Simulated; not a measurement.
# Bi: energies, forces and stress near the listed structure, part 2 of 2

A set of self-consistent runs on Bi under random distortions, further strains and shifts, distortions that keep the symmetry, other functionals, to map its energy surface near the listed cell.

DFT PBEsol, scalar-relativistic, plane waves, PAW. The steps go on from the part before.

### 6 A distortion that keeps the symmetry

Against the listed cell: strain xx, yy, zz, yz, xz, xy = -0.6, -0.6, -6.6, +0.0, +0.0, +0.0 %; atoms moved by 0.10 Å root mean square, at most 0.10 Å.

input.yaml reads:

```yaml
crystal:
  lattice:
    - [2.2590207304, 1.3042462268, 3.6924429]
    - [-2.2590207304, 1.3042462268, 3.6924429]
    - [0.0, -2.6084924535, 3.6924429]
  atoms:
    - { symbol: Bi, position: [0.2423202816, 0.2423202816, 0.2423202816] }
    - { symbol: Bi, position: [0.7576797184, 0.7576797184, 0.7576797184] }
basis:
  ecutwfc: 420
kpoints:
  mp_grid: { grid: [12, 12, 12] }
hamiltonian:
  xc: pbesol
scf:
  occupations: { method: gaussian, width: 0.1 }
output:
  forces: true
  stress: true
  eigenvalues: true
```

What it wrote, cut to the lines that bear on the results:

```text
Warning: RAYON_NUM_THREADS=1 ignored (pool sized by the plan → 1); use --threads N
[...]
Pseudopotentials: kind: paw
Pseudopotential: Bi, paw, valence charge 15, recommended cutoff 420 eV (normal), Bi.paw
Functional definition: PBEsol
[...]
Crystal: 2 atoms, lattice volume = 65.275 Å³
Basis set: ecut = 420 eV, 1243 PW (Γ), exchange–correlation on 64×64×64 points (8 copies of the dense FFT grid, shifted against one another)
Bands: 19, of which v1, the nominal top of the filled ones, is band 15 counted from 1 (14 counted from 0)
Symmetry: 12 space group operations
Space group: R-3m (ITA 166), of the structure as read, at distance tolerance 4.0e-5 Å
k-points: 189 of 1728
[...]
SCF iter   1: F=—  HF=-24483.970963 eV  |F-HF|=—  |Δ(HF+E_count)|=         —  Δρ=2.10e-3  dr2=2.34e-3  ethr=1.77e-3  ⟨swp⟩=5.8  Hψ=16321  notcnv=0
[...]
SCF iter   6: F=-24483.969832 eV  HF=-24483.969832 eV  |F-HF|=2.10e-8  |Δ(HF+E_count)|=   4.02e-7  Δρ=1.21e-5  dr2=7.64e-8  ethr=3.33e-10  ⟨swp⟩=4.7  Hψ=20125  notcnv=0
[...]
SCF converged after 6 iterations
Free energy (F): -24483.969832 eV
[...]
E sigma→0 (E₀):  -24483.968674 eV
Entropy (-TS):   -0.002317 eV (-1.159 meV/atom)
Fermi energy:    10.694814 eV
[...]
--- Forces (eV/Å), atoms counted from 1 ---
  atom   1  Bi     0.00000000    -0.00000000    -0.14774555
  atom   2  Bi     0.00000000     0.00000000     0.14774555
[...]
--- Stress (GPa, compression-positive) ---
        1.685832       0.000000      -0.000000
        0.000000       1.685832       0.000000
        0.000000       0.000000       2.292325
  P = ⅓ Tr σ = 1.8880 GPa (18.880 kbar)
--- Band table (eV; the first three rows and the last of 189) ---
  k-point 0: bands = ["-12.2916", "-12.2916", "-12.1164", "-12.1164", "-12.1073", "-11.8968", "-11.8942", "-11.8942", "-11.7502", "-11.7502", "-2.8040", "3.4899", "9.2311", "9.2311", "9.3020", "13.7925", "13.9404", "13.9404", "16.0847"]
[...]
```

Run time: 7.5 s. Hardware: 1 thread of an x86-64 CPU, shared host; peak memory 0.52 GiB.

### 7 A random distortion, cell strained

What differs from the listed cell: strain xx, yy, zz, yz, xz, xy = +0.3, +0.7, +1.4, -0.8, +0.5, -1.0 %; atoms moved by 0.03 Å root mean square, at most 0.03 Å.

input.yaml reads:

```yaml
crystal:
  lattice:
    - [2.2849710278, 1.2667839743, 4.0077536288]
    - [-2.2735752873, 1.3122439679, 3.9861146718]
    - [0.0450673795, -2.6759404821, 4.0290990394]
  atoms:
    - { symbol: Bi, position: [0.2305706377, 0.2284500919, 0.2401404186] }
    - { symbol: Bi, position: [0.7694293623, 0.7715499081, 0.7598595814] }
basis:
  ecutwfc: 420
kpoints:
  mp_grid: { grid: [10, 10, 10] }
hamiltonian:
  xc: pbesol
scf:
  occupations: { method: gaussian, width: 0.1 }
output:
  forces: true
  stress: true
  eigenvalues: true
```

What it wrote, cut to the lines that bear on the results:

```text
Warning: RAYON_NUM_THREADS=1 ignored (pool sized by the plan → 1); use --threads N
[...]
Pseudopotentials: kind: paw
Pseudopotential: Bi, paw, valence charge 15, recommended cutoff 420 eV (normal), Bi.paw
Functional definition: PBEsol
[...]
Crystal: 2 atoms, lattice volume = 72.432 Å³
Basis set: ecut = 420 eV, 1411 PW (Γ), exchange–correlation on 64×64×72 points (8 copies of the dense FFT grid, shifted against one another)
Bands: 19, of which v1, the nominal top of the filled ones, is band 15 counted from 1 (14 counted from 0)
Symmetry: 2 space group operations
Space group: P-1 (ITA 2), of the structure as read, at distance tolerance 4.2e-5 Å
k-points: 504 of 1000
[...]
SCF iter   1: F=—  HF=-24483.972500 eV  |F-HF|=—  |Δ(HF+E_count)|=         —  Δρ=1.66e-3  dr2=2.67e-3  ethr=1.77e-3  ⟨swp⟩=6.0  Hψ=47032  notcnv=0
[...]
SCF iter   7: F=-24483.970873 eV  HF=-24483.970873 eV  |F-HF|=2.63e-8  |Δ(HF+E_count)|=   1.51e-7  Δρ=6.69e-6  dr2=3.81e-8  ethr=3.33e-10  ⟨swp⟩=4.0  Hψ=45656  notcnv=0
[...]
SCF converged after 7 iterations
Free energy (F): -24483.970873 eV
[...]
E sigma→0 (E₀):  -24483.970334 eV
Entropy (-TS):   -0.001079 eV (-0.539 meV/atom)
Fermi energy:    9.115045 eV
[...]
--- Forces (eV/Å), atoms counted from 1 ---
  atom   1  Bi    -0.11391071     0.21526229     0.10974024
  atom   2  Bi     0.11391071    -0.21526229    -0.10974024
[...]
--- Stress (GPa, compression-positive) ---
       -1.932581       0.767113      -0.848498
        0.767113      -0.766086       1.302663
       -0.848498       1.302663      -1.265914
  P = ⅓ Tr σ = -1.3215 GPa (-13.215 kbar)
--- Band table (eV; the first three rows and the last of 504) ---
  k-point 0: bands = ["-13.7168", "-13.6765", "-13.5581", "-13.5489", "-13.5312", "-13.3805", "-13.3691", "-13.3581", "-13.2666", "-13.2326", "-3.8059", "1.5837", "7.6480", "7.8436", "8.1664", "11.4062", "11.8917", "12.2658", "14.7719"]
[...]
```

Wall time 26 s (1 thread of an x86-64 CPU, shared host); peak memory 0.81 GiB.

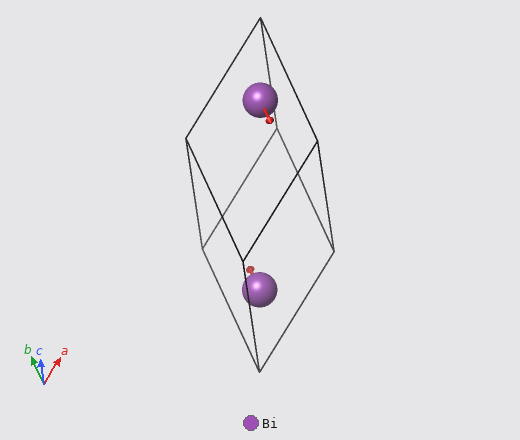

The distorted cell with the forces as red arrows; the longest stands for 0.27 eV/Å.

### 8 Functional and cell changed: r2SCAN

Against the listed cell: strain xx, yy, zz, yz, xz, xy = +1.1, +1.1, -1.9, +0.0, +0.0, +0.0 %; atoms moved by 0.03 Å root mean square, at most 0.03 Å.

input.yaml reads:

```yaml
crystal:
  lattice:
    - [2.2978208349, 1.3266474776, 3.87855768]
    - [-2.2978208349, 1.3266474776, 3.87855768]
    - [0.0, -2.6532949551, 3.87855768]
  atoms:
    - { symbol: Bi, position: [0.2364190845, 0.2364190845, 0.2364190845] }
    - { symbol: Bi, position: [0.7635809155, 0.7635809155, 0.7635809155] }
basis:
  ecutwfc: 500
kpoints:
  mp_grid: { grid: [12, 12, 12] }
hamiltonian:
  xc: r2scan
scf:
  occupations: { method: gaussian, width: 0.1 }
output:
  forces: true
  stress: true
  eigenvalues: true
```

What it wrote, cut to the lines that bear on the results:

```text
Warning: RAYON_NUM_THREADS=1 ignored (pool sized by the plan → 1); use --threads N
[...]
Pseudopotentials: kind: paw
Pseudopotential: Bi, paw, valence charge 15, recommended cutoff 500 eV (meta_gga), Bi.paw
Functional definition: r2SCAN
[...]
Crystal: 2 atoms, lattice volume = 70.940 Å³
Basis set: ecut = 500 eV, 1815 PW (Γ), exchange–correlation on 144×144×144 points (64 copies of the dense FFT grid, shifted against one another)
Bands: 19, of which v1, the nominal top of the filled ones, is band 15 counted from 1 (14 counted from 0)
Symmetry: 12 space group operations
Space group: R-3m (ITA 166), of the structure as read, at distance tolerance 4.1e-5 Å
k-points: 189 of 1728
[...]
SCF iter   1: F=—  HF=-24822.081384 eV  |F-HF|=—  |Δ(HF+E_count)|=         —  Δρ=3.43e-3  dr2=5.66e-3  dr2_τ=1.21e-3  ethr=1.77e-3  ⟨swp⟩=6.1  Hψ=16929  notcnv=0
[...]
SCF iter   6: F=-24822.091208 eV  HF=-24822.091208 eV  |F-HF|=4.53e-8  |Δ(HF+E_count)|=   2.67e-7  Δρ=1.11e-5  dr2=7.08e-8  dr2_τ=4.58e-9  ethr=3.33e-10  ⟨swp⟩=5.5  Hψ=21864  notcnv=0
[...]
SCF converged after 6 iterations
Free energy (F): -24822.091208 eV
[...]
E sigma→0 (E₀):  -24822.090752 eV
Entropy (-TS):   -0.000913 eV (-0.456 meV/atom)
Fermi energy:    9.450761 eV
[...]
--- Forces (eV/Å), atoms counted from 1 ---
  atom   1  Bi     0.00000000    -0.00000000    -0.18826898
  atom   2  Bi    -0.00000000     0.00000000     0.18826898
[...]
--- Stress (GPa, compression-positive) ---
       -0.331128       0.000000      -0.000000
        0.000000      -0.331128       0.000000
       -0.000000       0.000000       0.789815
  P = ⅓ Tr σ = 0.0425 GPa (0.425 kbar)
--- Band table (eV; the first three rows and the last of 189) ---
  k-point 0: bands = ["-14.2099", "-14.2099", "-14.0564", "-14.0564", "-14.0374", "-13.8641", "-13.8583", "-13.8583", "-13.7307", "-13.7307", "-4.0558", "1.8785", "8.0188", "8.0775", "8.0775", "12.2574", "12.6239", "12.6239", "15.5383"]
[...]
```

It took 18 s on 1 thread of an x86-64 CPU, shared host; peak memory 0.78 GiB.

### 9 A distortion that keeps the symmetry

What differs from the listed cell: strain xx, yy, zz, yz, xz, xy = -1.6, -1.6, -7.6, +0.0, +0.0, +0.0 %; atoms moved by 0.15 Å root mean square, at most 0.15 Å.

input.yaml reads:

```yaml
crystal:
  lattice:
    - [2.2375863434, 1.2918710777, 3.65515668]
    - [-2.2375863434, 1.2918710777, 3.65515668]
    - [0.0, -2.5837421553, 3.65515668]
  atoms:
    - { symbol: Bi, position: [0.2212445776, 0.2212445776, 0.2212445776] }
    - { symbol: Bi, position: [0.7787554224, 0.7787554224, 0.7787554224] }
basis:
  ecutwfc: 420
kpoints:
  mp_grid: { grid: [12, 12, 12] }
hamiltonian:
  xc: pbesol
scf:
  occupations: { method: gaussian, width: 0.1 }
output:
  forces: true
  stress: true
  eigenvalues: true
```

What it wrote, cut to the lines that bear on the results:

```text
Warning: RAYON_NUM_THREADS=1 ignored (pool sized by the plan → 1); use --threads N
[...]
Pseudopotentials: kind: paw
Pseudopotential: Bi, paw, valence charge 15, recommended cutoff 420 eV (normal), Bi.paw
Functional definition: PBEsol
[...]
Crystal: 2 atoms, lattice volume = 63.395 Å³
Basis set: ecut = 420 eV, 1243 PW (Γ), exchange–correlation on 60×60×60 points (8 copies of the dense FFT grid, shifted against one another)
Bands: 19, of which v1, the nominal top of the filled ones, is band 15 counted from 1 (14 counted from 0)
Symmetry: 12 space group operations
Space group: R-3m (ITA 166), of the structure as read, at distance tolerance 4.0e-5 Å
k-points: 189 of 1728
[...]
SCF iter   1: F=—  HF=-24483.486468 eV  |F-HF|=—  |Δ(HF+E_count)|=         —  Δρ=1.88e-3  dr2=2.45e-3  ethr=1.77e-3  ⟨swp⟩=6.0  Hψ=17668  notcnv=0
[...]
SCF iter   6: F=-24483.485962 eV  HF=-24483.485962 eV  |F-HF|=9.55e-9  |Δ(HF+E_count)|=   2.40e-7  Δρ=7.56e-6  dr2=6.59e-8  ethr=3.33e-10  ⟨swp⟩=7.0  Hψ=18671  notcnv=0
[...]
SCF converged after 6 iterations
Free energy (F): -24483.485962 eV
[...]
E sigma→0 (E₀):  -24483.484983 eV
Entropy (-TS):   -0.001958 eV (-0.979 meV/atom)
Fermi energy:    11.204173 eV
[...]
--- Forces (eV/Å), atoms counted from 1 ---
  atom   1  Bi     0.00000000     0.00000000     2.20222018
  atom   2  Bi     0.00000000    -0.00000000    -2.20222018
[...]
--- Stress (GPa, compression-positive) ---
       10.853490      -0.000000      -0.000000
       -0.000000      10.853490      -0.000000
       -0.000000      -0.000000       7.880516
  P = ⅓ Tr σ = 9.8625 GPa (98.625 kbar)
--- Band table (eV; the first three rows and the last of 189) ---
  k-point 0: bands = ["-12.0171", "-12.0171", "-11.8024", "-11.8024", "-11.6606", "-11.5192", "-11.4348", "-11.4348", "-11.2846", "-11.2846", "-2.8963", "4.4134", "9.3672", "9.3672", "10.4960", "12.9378", "14.2534", "14.2534", "17.0234"]
[...]
```

Wall time 7 s (1 thread of an x86-64 CPU, shared host); peak memory 0.51 GiB.

### 10 Summary of results

The summary covers parts 1 to 2.

| step | case | energy (meV/atom) | pressure (GPa) | largest force (eV/Å) | gap on the mesh (eV) |
| --- | --- | --- | --- | --- | --- |
| 2 | a distortion that keeps the symmetry | +0.0 | 1.7 | 0.52 | 0.00 |
| 3 | another functional, on a distorted cell: LDA | n/a | -1.4 | 0.24 | 0.00 |
| 4 | a distortion that keeps the symmetry | +56.2 | -4.3 | 0.54 | 0.00 |
| 5 | a change within the space group | +92.5 | -5.2 | 0.47 | 0.00 |
| 6 | a distortion that keeps the symmetry | -0.4 | 1.9 | 0.15 | 0.00 |
| 7 | a random distortion, cell strained | -1.2* | -1.3 | 0.27 | 0.00 |
| 8 | functional and cell changed: r2SCAN | n/a | 0.0 | 0.19 | 0.00 |
| 9 | a distortion that keeps the symmetry | +241.5 | 9.9 | 2.20 | 0.00 |

Energies are counted from step 2, with the smearing taken to zero; a star marks another k mesh, which can shift energies by itself, so starred rows don't rank against the others. Other atoms or functionals have another zero of energy (n/a). A gap of 0.00 means none on the mesh at this level.

What this shows: Among the distorted cells of the listed formula and level the largest force, 2.20 eV/Å, comes in step 9, shared by 2 atoms. The pressure is 9.9 GPa in the smallest cell and -5.2 GPa in the largest; between them shape and moved atoms count too. The distorted cells of the listed formula and level show no gap on the mesh. The runs treat Bi without spin-orbit coupling.
